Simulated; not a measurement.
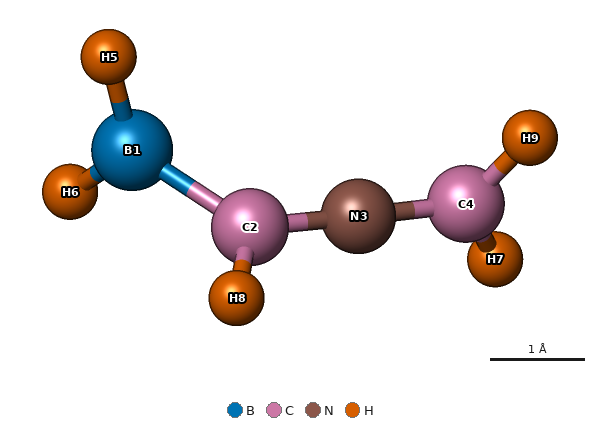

**Figure 1.** The structure (ball-and-stick view, seen at a tilt; atoms are numbered from 1 in the order of the input). Bond lengths as drawn: B–C 1.57 Å, B–H 1.19 Å, C–H 1.09 to 1.10 Å and C–N 1.24 Å.

C2H5BN (charge +1): single-point calculation

C2H5BN, charge +1, computed with RKS B3LYP-D4/def2-TZVPP.

The geometry comes from this level: PBE0-D4/def2-TZVP.

## Input
```yaml
crystal:
  periodic: [false, false, false]
  atoms:
    - {symbol: B, position_ang: [-0.486600, 1.322591, -0.550261]}
    - {symbol: C, position_ang: [0.182383, 0.322177, 0.461250]}
    - {symbol: N, position_ang: [-0.009633, -0.905031, 0.527115]}
    - {symbol: C, position_ang: [-0.218129, -2.128530, 0.573124]}
    - {symbol: H, position_ang: [0.080538, 1.535284, -1.572253]}
    - {symbol: H, position_ang: [-1.494764, 1.854075, -0.214874]}
    - {symbol: H, position_ang: [-1.015246, -2.516305, 1.206480]}
    - {symbol: H, position_ang: [0.893805, 0.735791, 1.189867]}
    - {symbol: H, position_ang: [0.401804, -2.803738, -0.015677]}
basis:
  gaussian: {orbitals: def2-TZVPP}
total_charge: 1
hamiltonian: {xc: {name: B3LYP}, dispersion: d4}
```

Run on 2 threads of Intel Xeon, 11 GiB of memory available, shared host.

Launched with:
```bash
dft run in.yaml --threads 2 --pin off --events-out ev --progress --plain --max-ram 4352MiB
```

## Log
```
Functional definition: B3LYP
  name "B3LYP"
  cite "Stephens, Devlin, Chabalowski & Frisch, J. Phys. Chem. 98, 11623 (1994) doi:10.1021/j100096a001"
  cite "Becke, Phys. Rev. A 38, 3098 (1988) doi:10.1103/PhysRevA.38.3098"
  cite "Lee, Yang & Parr, Phys. Rev. B 37, 785 (1988) doi:10.1103/PhysRevB.37.785"
  cite "Vosko, Wilk & Nusair, Can. J. Phys. 58, 1200 (1980) doi:10.1139/p80-159"
  parameter a0 = 0.2
  parameter ax = 0.72
  parameter ac = 0.81
  exchange = (1 - a0 - ax)*slater_x + ax*b88_x + a0*exact_x
  correlation = (1 - ac)*vwn_rpa_c + ac*lyp_c
979 factors; their error is unknown
mean field evaluation 1: about -4304.2137 eV, gradient 6.8e1 eV
mean field evaluation 2: about -4293.6827 eV, gradient 9.3e1 eV
mean field evaluation 4: about -4314.3011 eV, gradient 5.1e0 eV
mean field evaluation 8: about -4314.3611 eV, gradient 1.2e-1 eV
mean field evaluation 16: about -4314.3524 eV, gradient 4.3e-5 eV
mean field -4314.35240870 eV, -158.5495266465 hartree, gradient 4.3e-5 eV, S^2 0.000000; 0 other end points of the search recorded, 0 dependent functions left out
reference -4314.35267402 eV, -158.5495363968 hartree; 14, 14 occupied and 180, 180 virtual orbitals, 979 factors
Total energy: -4314.52707352 eV, -158.5559454605 hartree
```

## Key numbers

```json
{"quantity": "outcome", "value": "converged"}
{"quantity": "total energy", "value": "−4314.5271 eV"}
{"quantity": "mean-field energy", "value": "−4314.3527 eV"}
{"quantity": "dispersion energy", "value": "−0.1744 eV"}
{"quantity": "SCF solution under orbital rotations", "value": "stable"}
{"quantity": "wall time", "value": "1.4 s (CPU time 2.5 s)"}
{"quantity": "peak memory", "value": "0.37 GiB"}
```
